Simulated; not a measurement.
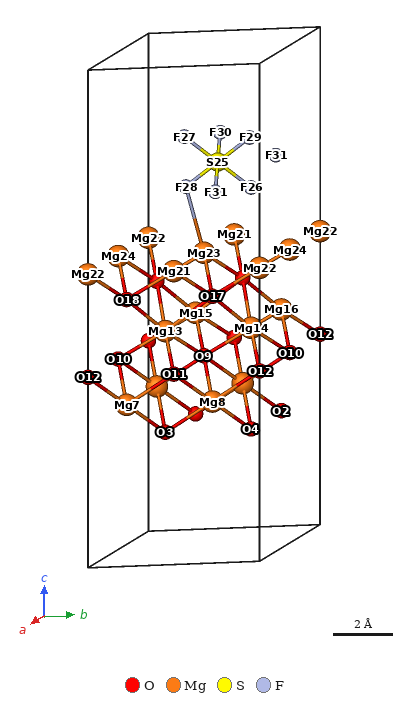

**Figure 1.** The structure as given in the input (ball-and-stick view of the cell of the calculation, with the vacuum cut short, seen slightly off an axis; atoms are numbered from 1 in the order of the input). An atom can appear more than once, as a periodic image.

Geometry relaxation, with input and output: Mg$_{12}$SO$_{12}$F$_{6}$ (part 1 of 3)

The run: geometry relaxation of Mg$_{12}$SO$_{12}$F$_{6}$ (slab, 31 atoms in the cell). Method and program: DFT PBE+D3(BJ), scalar-relativistic, plane waves, PAW, no spin polarisation.

The structure derives from an entry of the Crystallography Open Database. The input holds or restrains some coordinates. Forces given for the steps count only the free coordinates. It belongs to a series of runs on one base structure; here: 1 SF6 a cell, tilted, over a hollow Mg-Mg-Mg site. Figures and captions count atoms from 1; the log counts them from 0 in places.

### Input
```yaml
crystal:
  lattice:
    - [5.9506164682, 0.0, 0.0]
    - [-2.9753082341, 5.1533850297, 0.0]
    - [0.0, 0.0, 26.0662225009]
  atoms:
    - { symbol: O, position: [0.1666666667, 0.3333333333, 0.3069106005] }
    - { symbol: O, position: [0.1666666667, 0.8333333333, 0.3069106005] }
    - { symbol: O, position: [0.6666666667, 0.3333333333, 0.3069106005] }
    - { symbol: O, position: [0.6666666667, 0.8333333333, 0.3069106005] }
    - { symbol: Mg, position: [0.3333333333, 0.1666666667, 0.3535097769] }
    - { symbol: Mg, position: [0.3333333333, 0.6666666667, 0.3535097769] }
    - { symbol: Mg, position: [0.8333333333, 0.1666666667, 0.3535097769] }
    - { symbol: Mg, position: [0.8333333333, 0.6666666667, 0.3535097769] }
    - { symbol: O, position: [0.5, 0.5, 0.4001089533] }
    - { symbol: O, position: [0.5, 0.0, 0.4001089533] }
    - { symbol: O, position: [0.0, 0.5, 0.4001089533] }
    - { symbol: O, position: [0.0, 0.0, 0.4001089533] }
    - { symbol: Mg, position: [0.6666666667, 0.3333333333, 0.4430643066] }
    - { symbol: Mg, position: [0.6666666667, 0.8333333333, 0.4430643066] }
    - { symbol: Mg, position: [0.1666666667, 0.3333333333, 0.4430643066] }
    - { symbol: Mg, position: [0.1666666667, 0.8333333333, 0.4430643066] }
    - { symbol: O, position: [0.8333333333, 0.6666666667, 0.4952213528] }
    - { symbol: O, position: [0.8333333333, 0.1666666667, 0.4952213528] }
    - { symbol: O, position: [0.3333333333, 0.6666666667, 0.4952213528] }
    - { symbol: O, position: [0.3333333333, 0.1666666667, 0.4952213528] }
    - { symbol: Mg, position: [0.0, 0.5, 0.5387592982] }
    - { symbol: Mg, position: [0.0, 0.0, 0.5387592982] }
    - { symbol: Mg, position: [0.5, 0.5, 0.5387592982] }
    - { symbol: Mg, position: [0.5, 0.0, 0.5387592982] }
    - { symbol: S, position: [0.7148700726, 0.6556471177, 0.6702091083] }
    - { symbol: F, position: [0.6666666667, 0.8333333333, 0.631983393] }
    - { symbol: F, position: [0.7630734785, 0.4779609021, 0.70843866] }
    - { symbol: F, position: [0.5701258147, 0.4189905549, 0.6321521939] }
    - { symbol: F, position: [0.8596158964, 0.8923212137, 0.7082698592] }
    - { symbol: F, position: [0.4489290578, 0.5755151966, 0.6978540807] }
    - { symbol: F, position: [0.9808110874, 0.7357790388, 0.642564136] }
basis:
  ecutwfc: 420
kpoints:
  mp_grid: { grid: [3, 3, 1] }
hamiltonian:
  xc: pbe
  dispersion: d3bj
scf:
  occupations: { method: gaussian, width: 0.05 }
output:
  forces: true
  eigenvalues: true
  write_density: true
  write_potential: true
  elf: true
  volumetric_format: npy
relax:
  adjacent_minimum: "off"
  f_tol: 0.04
  max_steps: 100
  constraints: [{ sites: [0, 1, 2, 3, 4, 5, 6, 7, 8, 9, 10, 11] }]
efield:
  axis: 3
  dipole_correction: true
  ramp_width: 0.04
```

Run as:
```bash
dft run input.yaml --threads 4 --pin off --max-ram 10240MiB --backend cpu --events-out ev --progress --plain --runs-dir out
```

### The program's output
```
Engine: dft, x86_64-unknown-linux-gnu
Pseudopotentials: kind: paw
Pseudopotential: O, paw, valence charge 6, recommended cutoff 420 eV (normal), O.paw
Pseudopotential: Mg, paw, valence charge 10, recommended cutoff 420 eV (normal), Mg.paw
Pseudopotential: S, paw, valence charge 6, recommended cutoff 420 eV (normal), S.paw
Pseudopotential: F, paw, valence charge 7, recommended cutoff 420 eV (normal), F.paw
Functional definition: PBE
  parameter kappa = 0.804
  parameter beta = 0.06672455060314922
  exchange = pbe_x(kappa = kappa, mu = beta*pi^2/3)
  correlation = pbe_c(beta = beta)
Crystal: 31 atoms, lattice volume = 799.342 Å³
Basis set: ecut = 420 eV, 15519 PW (Γ), exchange–correlation on 80×80×360 points (8 copies of the dense FFT grid, shifted against one another)
Bands: 151, of which v1, the nominal top of the filled ones, is band 120 counted from 1 (119 counted from 0)
Symmetry: 1 space group operations
Space group: P1 (ITA 1), of the structure as read, at distance tolerance 9.3e-5 Å
k-points: 5 of 9 (time reversal used)
Non-local potential: O, projectors of the file, l = 0: 2, l = 1: 2, l = 2: 1
Non-local potential: Mg, projectors of the file, l = 0: 3, l = 1: 2, l = 2: 1
Non-local potential: S, projectors of the file, l = 0: 2, l = 1: 2, l = 2: 2
Non-local potential: F, projectors of the file, l = 0: 2, l = 1: 2, l = 2: 1
PAW form: soft (Blöchl's): semilocal exchange-correlation on the pseudo side does not see the compensation charge
PAW one-centre angular grid: O, 110 points (default); XC on 64 Gauss nodes
PAW one-centre angular grid: Mg, 110 points (default); XC on 64 Gauss nodes
PAW one-centre angular grid: S, 110 points (default); XC on 64 Gauss nodes
PAW one-centre angular grid: F, 110 points (default); XC on 64 Gauss nodes
Initial density: superposition of atomic densities (neutral atoms: chi_scale 0, normalization atom), corrected by the library's trained network
Initial wavefunctions: pseudopotential atomic-orbital guess
Functional: x = pbe(κ = 0.804, μ = 0.2195149727645171), c = pbe(β = 0.06672455060314922)
SCF iter   1: F=—  HF=-35662.570922 eV  |F-HF|=—  |Δ(HF+E_count)|=         —  Δρ=2.13e-2  dr2=4.48e1  ethr=1.77e-3  p=0.375 e·Å  D=8.50e-2 V/Å  ΔV_dip=-2.21 eV  dr2_dipole=2.13e1  V_vac-E_F(+/−)=7.38/9.59 eV  ⟨swp⟩=10.2  Hψ=4255  notcnv=0  defer=99
efield: sawtooth ramp at fractional position 0.9877 (placed from the atoms, in the widest stretch of the axis that holds none; the zero of the levels goes with the place), width 0.0400; the density the first Hamiltonian is built on has a dipole p = 0.375 e·Å; the dipole correction subtracts the counter field D = 8.50e-2 V/Å, which shifts the + side's vacuum level by -2.21 eV against the − side's; the planar-averaged density in the ramp window peaks in size at 2.7e-5 e/Å³
preconditioner: auto → LDOS  [insulator: Δε(μ)=0.258 eV  Ē_g=13.585 eV  σ=0.050 eV  W_gap=0.83  n_scr=150 (ndim 8)  ℏωp=15.1 eV  f_vac=0.564  D(μ)=9.42/eV (n_scr^D=54)  ε∞_Penn≈2.2  β→1.0]
SCF iter   2: F=—  HF=-36016.278083 eV  |F-HF|=—  |Δ(HF+E_count)|=    3.54e2  Δρ=3.15e-1  dr2=2.02e4  ethr=1.77e-3  p=4.310 e·Å  D=9.76e-1 V/Å  ΔV_dip=-25.43 eV  dr2_dipole=2.01e4  V_vac-E_F(+/−)=-6.45/18.98 eV  ⟨swp⟩=18.2  Hψ=5287  notcnv=0  defer=141  recentre
SCF iter   3: F=—  HF=-35661.584337 eV  |F-HF|=—  |Δ(HF+E_count)|=    3.55e2  Δρ=1.60e-2  dr2=3.07e1  ethr=1.77e-3  p=0.448 e·Å  D=1.01e-1 V/Å  ΔV_dip=-2.64 eV  dr2_dipole=1.53e1  V_vac-E_F(+/−)=6.97/9.61 eV  ⟨swp⟩=7.6  Hψ=3545  notcnv=0  defer=112
SCF iter   4: F=—  HF=-35661.233513 eV  |F-HF|=—  |Δ(HF+E_count)|=   3.51e-1  Δρ=1.67e-2  dr2=1.36e1  ethr=1.77e-3  p=0.364 e·Å  D=8.25e-2 V/Å  ΔV_dip=-2.15 eV  dr2_dipole=1.91e0  V_vac-E_F(+/−)=7.65/9.82 eV  ⟨swp⟩=3.0  Hψ=906  notcnv=0  defer=120
SCF iter   5: F=—  HF=-35661.249959 eV  |F-HF|=—  |Δ(HF+E_count)|=   1.64e-2  Δρ=1.37e-2  dr2=2.10e1  ethr=1.77e-3  p=0.316 e·Å  D=7.16e-2 V/Å  ΔV_dip=-1.87 eV  dr2_dipole=1.14e1  V_vac-E_F(+/−)=7.93/9.81 eV  ⟨swp⟩=1.8  Hψ=884  notcnv=0  defer=123
SCF iter   6: F=—  HF=-35660.970350 eV  |F-HF|=—  |Δ(HF+E_count)|=   2.80e-1  Δρ=9.15e-3  dr2=9.61e0  ethr=1.77e-3  p=0.272 e·Å  D=6.16e-2 V/Å  ΔV_dip=-1.61 eV  dr2_dipole=6.13e0  V_vac-E_F(+/−)=8.29/9.92 eV  ⟨swp⟩=2.0  Hψ=639  notcnv=0  defer=123
SCF iter   7: F=—  HF=-35660.834390 eV  |F-HF|=—  |Δ(HF+E_count)|=   1.36e-1  Δρ=3.94e-3  dr2=8.64e-1  ethr=1.77e-3  p=0.291 e·Å  D=6.58e-2 V/Å  ΔV_dip=-1.71 eV  dr2_dipole=2.13e-1  V_vac-E_F(+/−)=8.27/10.01 eV  ⟨swp⟩=2.0  Hψ=926  notcnv=0  defer=126
SCF iter   8: F=—  HF=-35660.896462 eV  |F-HF|=—  |Δ(HF+E_count)|=   6.21e-2  Δρ=1.35e-2  dr2=1.21e1  ethr=3.60e-4  p=0.318 e·Å  D=7.20e-2 V/Å  ΔV_dip=-1.88 eV  dr2_dipole=2.15e0  V_vac-E_F(+/−)=8.18/10.08 eV  ⟨swp⟩=2.6  Hψ=707  notcnv=0  defer=126  recentre
SCF iter   9: F=—  HF=-35660.725791 eV  |F-HF|=—  |Δ(HF+E_count)|=   1.71e-1  Δρ=3.53e-3  dr2=1.83e0  ethr=3.60e-4  p=0.374 e·Å  D=8.47e-2 V/Å  ΔV_dip=-2.21 eV  dr2_dipole=1.59e0  V_vac-E_F(+/−)=7.78/10.01 eV  ⟨swp⟩=2.0  Hψ=938  notcnv=0  defer=126
SCF iter  10: F=—  HF=-35660.706033 eV  |F-HF|=—  |Δ(HF+E_count)|=   1.98e-2  Δρ=5.54e-3  dr2=3.46e0  ethr=3.60e-4  p=0.423 e·Å  D=9.57e-2 V/Å  ΔV_dip=-2.50 eV  dr2_dipole=2.46e0  V_vac-E_F(+/−)=7.51/10.03 eV  ⟨swp⟩=2.8  Hψ=653  notcnv=0  defer=126
SCF iter  11: F=—  HF=-35660.666315 eV  |F-HF|=—  |Δ(HF+E_count)|=   3.97e-2  Δρ=1.06e-2  dr2=9.40e0  ethr=3.60e-4  p=0.657 e·Å  D=1.49e-1 V/Å  ΔV_dip=-3.88 eV  dr2_dipole=4.65e0  V_vac-E_F(+/−)=6.14/10.04 eV  ⟨swp⟩=3.2  Hψ=963  notcnv=0  defer=126  recentre
SCF iter  12: F=—  HF=-35660.508183 eV  |F-HF|=—  |Δ(HF+E_count)|=   1.58e-1  Δρ=2.98e-3  dr2=5.24e-1  ethr=3.60e-4  p=0.756 e·Å  D=1.71e-1 V/Å  ΔV_dip=-4.46 eV  dr2_dipole=2.99e-1  V_vac-E_F(+/−)=5.61/10.09 eV  ⟨swp⟩=2.4  Hψ=686  notcnv=0  defer=126
SCF iter  13: F=—  HF=-35660.484432 eV  |F-HF|=—  |Δ(HF+E_count)|=   2.38e-2  Δρ=2.98e-3  dr2=3.43e-1  ethr=2.18e-4  p=1.024 e·Å  D=2.32e-1 V/Å  ΔV_dip=-6.04 eV  dr2_dipole=1.48e-1  V_vac-E_F(+/−)=3.99/10.04 eV  ⟨swp⟩=2.2  Hψ=949  notcnv=0  defer=126
SCF iter  14: F=—  HF=-35660.477105 eV  |F-HF|=—  |Δ(HF+E_count)|=   7.33e-3  Δρ=1.45e-3  dr2=2.23e-1  ethr=1.43e-4  p=1.015 e·Å  D=2.30e-1 V/Å  ΔV_dip=-5.99 eV  dr2_dipole=7.84e-2  V_vac-E_F(+/−)=4.04/10.04 eV  ⟨swp⟩=2.2  Hψ=679  notcnv=0  defer=126
SCF iter  15: F=—  HF=-35660.476092 eV  |F-HF|=—  |Δ(HF+E_count)|=   1.01e-3  Δρ=1.07e-3  dr2=6.02e-2  ethr=9.29e-5  p=1.028 e·Å  D=2.33e-1 V/Å  ΔV_dip=-6.06 eV  dr2_dipole=1.21e-2  V_vac-E_F(+/−)=3.98/10.04 eV  ⟨swp⟩=1.6  Hψ=639  notcnv=0  defer=126
SCF iter  16: F=—  HF=-35660.473716 eV  |F-HF|=—  |Δ(HF+E_count)|=   2.38e-3  Δρ=8.36e-4  dr2=5.94e-2  ethr=2.51e-5  p=1.025 e·Å  D=2.32e-1 V/Å  ΔV_dip=-6.05 eV  dr2_dipole=1.93e-2  V_vac-E_F(+/−)=4.01/10.05 eV  ⟨swp⟩=1.8  Hψ=693  notcnv=0  defer=126
SCF iter  17: F=—  HF=-35660.473594 eV  |F-HF|=—  |Δ(HF+E_count)|=   1.22e-4  Δρ=1.09e-3  dr2=9.77e-2  ethr=2.48e-5  p=1.019 e·Å  D=2.31e-1 V/Å  ΔV_dip=-6.01 eV  dr2_dipole=4.01e-2  V_vac-E_F(+/−)=4.04/10.05 eV  ⟨swp⟩=1.2  Hψ=872  notcnv=0  defer=126
SCF iter  18: F=—  HF=-35660.473184 eV  |F-HF|=—  |Δ(HF+E_count)|=   4.11e-4  Δρ=6.95e-4  dr2=3.73e-2  ethr=2.48e-5  p=1.019 e·Å  D=2.31e-1 V/Å  ΔV_dip=-6.01 eV  dr2_dipole=1.60e-2  V_vac-E_F(+/−)=4.04/10.06 eV  ⟨swp⟩=1.0  Hψ=629  notcnv=0  defer=126
SCF iter  19: F=—  HF=-35660.472917 eV  |F-HF|=—  |Δ(HF+E_count)|=   2.67e-4  Δρ=1.92e-4  dr2=2.00e-3  ethr=1.55e-5  p=1.021 e·Å  D=2.31e-1 V/Å  ΔV_dip=-6.03 eV  dr2_dipole=9.02e-4  V_vac-E_F(+/−)=4.04/10.06 eV  ⟨swp⟩=1.4  Hψ=692  notcnv=0  defer=126
SCF iter  20: F=—  HF=-35660.472910 eV  |F-HF|=—  |Δ(HF+E_count)|=   6.11e-6  Δρ=5.43e-5  dr2=4.65e-5  ethr=8.33e-7  p=1.023 e·Å  D=2.32e-1 V/Å  ΔV_dip=-6.03 eV  dr2_dipole=2.36e-6  V_vac-E_F(+/−)=4.03/10.06 eV  ⟨swp⟩=2.0  Hψ=748  notcnv=0  defer=126
SCF iter  21: F=-35660.472902 eV  HF=-35660.472917 eV  |F-HF|=1.47e-5  |Δ(HF+E_count)|=   6.60e-6  Δρ=4.02e-5  dr2=2.35e-5  ethr=1.67e-8  p=1.023 e·Å  D=2.32e-1 V/Å  ΔV_dip=-6.04 eV  dr2_dipole=2.91e-6  V_vac-E_F(+/−)=4.03/10.06 eV  ⟨swp⟩=32.4  Hψ=10283  notcnv=0
SCF 1 converged in 21 iterations: F = -35660.472902 eV  dr2 = 2.35e-5
  greatest PAW one-centre occupation: 1.000 electrons in one spin orbital (limit 2), on the Mg atom at site 13 (counted from 0), in its partial waves of l = 0
relax step   1: F+E_penalty+E_count = -35660.47290231 eV  Δ(F+E_penalty+E_count) = +0.000e0 eV  max|allowed force component| = 2.546e0 eV/Å  Δτ_max = 0.0000 Å  (21 SCF iters, dr2 threshold 4.00e-5 eV, accepted)
Initial density: handed on by an earlier stage of this run
Initial wavefunctions: those handed on with the density
iter 1 solved again at ethr=2.44e-3 eV; its pass at ethr=3.10e-3 eV (dr2=5.85e0 eV) is discarded
SCF iter   1: F=—  HF=-35660.895607 eV  |F-HF|=—  |Δ(HF+E_count)|=         —  Δρ=2.31e-2  dr2=5.85e0  ethr=2.44e-3  p=1.023 e·Å  D=2.32e-1 V/Å  ΔV_dip=-6.04 eV  dr2_dipole=2.29e0  V_vac-E_F(+/−)=4.07/10.10 eV  ⟨swp⟩=1.0  Hψ=2898  notcnv=0  defer=97
efield: sawtooth ramp at fractional position 0.9877 (handed on by an earlier solve), width 0.0400; the density the first Hamiltonian is built on has a dipole p = 1.023 e·Å; the dipole correction subtracts the counter field D = 2.32e-1 V/Å, which shifts the + side's vacuum level by -6.04 eV against the − side's; the planar-averaged density in the ramp window peaks in size at 4.4e-6 e/Å³
preconditioner: auto → LDOS  [insulator: Δε(μ)=0.104 eV  Ē_g=13.127 eV  σ=0.050 eV  W_gap=0.52  n_scr=150 (ndim 8)  ℏωp=15.1 eV  f_vac=0.560  D(μ)=31.77/eV (n_scr^D=268)  ε∞_Penn≈2.3  β→1.0]
SCF iter   2: F=—  HF=-35660.828914 eV  |F-HF|=—  |Δ(HF+E_count)|=   6.67e-2  Δρ=5.86e-3  dr2=3.95e-1  ethr=2.44e-3  p=0.950 e·Å  D=2.15e-1 V/Å  ΔV_dip=-5.61 eV  dr2_dipole=6.34e-2  V_vac-E_F(+/−)=4.48/10.09 eV  ⟨swp⟩=2.4  Hψ=1005  notcnv=0  defer=97
SCF iter   3: F=—  HF=-35660.815799 eV  |F-HF|=—  |Δ(HF+E_count)|=   1.31e-2  Δρ=3.26e-3  dr2=7.14e-2  ethr=1.65e-4  p=0.984 e·Å  D=2.23e-1 V/Å  ΔV_dip=-5.80 eV  dr2_dipole=9.38e-4  V_vac-E_F(+/−)=4.27/10.07 eV  ⟨swp⟩=3.0  Hψ=1523  notcnv=0  defer=126
SCF iter   4: F=—  HF=-35660.799833 eV  |F-HF|=—  |Δ(HF+E_count)|=   1.60e-2  Δρ=7.60e-4  dr2=9.81e-3  ethr=2.98e-5  p=0.984 e·Å  D=2.23e-1 V/Å  ΔV_dip=-5.81 eV  dr2_dipole=2.22e-4  V_vac-E_F(+/−)=4.26/10.07 eV  ⟨swp⟩=2.0  Hψ=989  notcnv=0  defer=126
SCF iter   5: F=—  HF=-35660.800611 eV  |F-HF|=—  |Δ(HF+E_count)|=   7.78e-4  Δρ=4.90e-4  dr2=5.87e-3  ethr=4.09e-6  p=0.982 e·Å  D=2.22e-1 V/Å  ΔV_dip=-5.79 eV  dr2_dipole=2.13e-4  V_vac-E_F(+/−)=4.27/10.06 eV  ⟨swp⟩=2.0  Hψ=900  notcnv=0  defer=126
SCF iter   6: F=—  HF=-35660.801057 eV  |F-HF|=—  |Δ(HF+E_count)|=   4.45e-4  Δρ=2.81e-4  dr2=1.52e-3  ethr=2.45e-6  p=0.983 e·Å  D=2.23e-1 V/Å  ΔV_dip=-5.80 eV  dr2_dipole=6.98e-5  V_vac-E_F(+/−)=4.26/10.06 eV  ⟨swp⟩=2.0  Hψ=925  notcnv=0  defer=126
SCF iter   7: F=—  HF=-35660.801010 eV  |F-HF|=—  |Δ(HF+E_count)|=   4.71e-5  Δρ=2.00e-4  dr2=4.71e-4  ethr=6.34e-7  p=0.980 e·Å  D=2.22e-1 V/Å  ΔV_dip=-5.78 eV  dr2_dipole=3.17e-5  V_vac-E_F(+/−)=4.28/10.06 eV  ⟨swp⟩=3.0  Hψ=1107  notcnv=0  defer=126
SCF iter   8: F=—  HF=-35660.801062 eV  |F-HF|=—  |Δ(HF+E_count)|=   5.25e-5  Δρ=1.13e-4  dr2=1.15e-4  ethr=1.96e-7  p=0.978 e·Å  D=2.21e-1 V/Å  ΔV_dip=-5.77 eV  dr2_dipole=1.69e-5  V_vac-E_F(+/−)=4.29/10.06 eV  ⟨swp⟩=2.2  Hψ=951  notcnv=0  defer=126
SCF iter   9: F=-35660.801057 eV  HF=-35660.801094 eV  |F-HF|=3.66e-5  |Δ(HF+E_count)|=   3.16e-5  Δρ=6.81e-5  dr2=5.74e-5  ethr=4.17e-8  p=0.977 e·Å  D=2.21e-1 V/Å  ΔV_dip=-5.77 eV  dr2_dipole=9.84e-6  V_vac-E_F(+/−)=4.30/10.06 eV  ⟨swp⟩=25.4  Hψ=8810  notcnv=0
SCF 2 converged in 9 iterations: F = -35660.801057 eV  dr2 = 5.74e-5
[... from here on the iterations of each SCF are left out, up to the last one ...]
relax step   2: F+E_penalty+E_count = -35660.80105715 eV  Δ(F+E_penalty+E_count) = -3.282e-1 eV  max|allowed force component| = 1.489e0 eV/Å  Δτ_max = 0.1913 Å  (9 SCF iters, dr2 threshold 1.00e-4 eV, accepted)
[... from here on the SCF iterations and repeated set-up lines of each step are left out, up to the last step ...]
SCF 3 converged in 9 iterations: F = -35660.964604 eV  dr2 = 4.96e-5
relax step   3: F+E_penalty+E_count = -35660.96460414 eV  Δ(F+E_penalty+E_count) = -1.635e-1 eV  max|allowed force component| = 7.182e-1 eV/Å  Δτ_max = 0.1928 Å  (9 SCF iters, dr2 threshold 1.00e-4 eV, accepted)
SCF 4 converged in 8 iterations: F = -35661.025048 eV  dr2 = 8.97e-5
relax step   4: F+E_penalty+E_count = -35661.02504783 eV  Δ(F+E_penalty+E_count) = -6.044e-2 eV  max|allowed force component| = 7.175e-2 eV/Å  Δτ_max = 0.1948 Å  (8 SCF iters, dr2 threshold 1.00e-4 eV, accepted)
SCF 5 converged in 14 iterations: F = -35661.055873 eV  dr2 = 8.94e-8
relax step   5: F+E_penalty+E_count = -35661.05587321 eV  Δ(F+E_penalty+E_count) = -3.083e-2 eV  max|allowed force component| = 1.939e-1 eV/Å  Δτ_max = 0.2000 Å  (14 SCF iters, accepted)
SCF 6 converged in 11 iterations: F = -35661.085117 eV  dr2 = 1.77e-6
relax step   6: F+E_penalty+E_count = -35661.08511671 eV  Δ(F+E_penalty+E_count) = -2.924e-2 eV  max|allowed force component| = 2.106e-1 eV/Å  Δτ_max = 0.1995 Å  (11 SCF iters, dr2 threshold 2.35e-6 eV, accepted)
SCF 7 converged in 8 iterations: F = -35661.105561 eV  dr2 = 3.92e-5
relax step   7: F+E_penalty+E_count = -35661.10556079 eV  Δ(F+E_penalty+E_count) = -2.044e-2 eV  max|allowed force component| = 1.212e-1 eV/Å  Δτ_max = 0.1946 Å  (8 SCF iters, dr2 threshold 4.43e-5 eV, accepted)
SCF 8 converged in 13 iterations: F = -35661.114863 eV  dr2 = 9.92e-7
relax step   8: F+E_penalty+E_count = -35661.11486307 eV  Δ(F+E_penalty+E_count) = -9.302e-3 eV  max|allowed force component| = 5.737e-2 eV/Å  Δτ_max = 0.1932 Å  (13 SCF iters, dr2 threshold 4.87e-6 eV, accepted)
SCF 9 converged in 14 iterations: F = -35661.116028 eV  dr2 = 4.33e-8
relax step   9: F+E_penalty+E_count = -35661.11602779 eV  Δ(F+E_penalty+E_count) = -1.165e-3 eV  max|allowed force component| = 6.977e-2 eV/Å  Δτ_max = 0.0953 Å  (14 SCF iters, accepted)
```

Cost: the PBE+D3(BJ) relaxation behind this (31 atoms in its input) took 2.3 min of wall time on 4 threads of Intel Xeon 6975P-C (Granite Rapids), with a peak memory of 2.6 GiB. The host was shared with other jobs. The program was a development build.
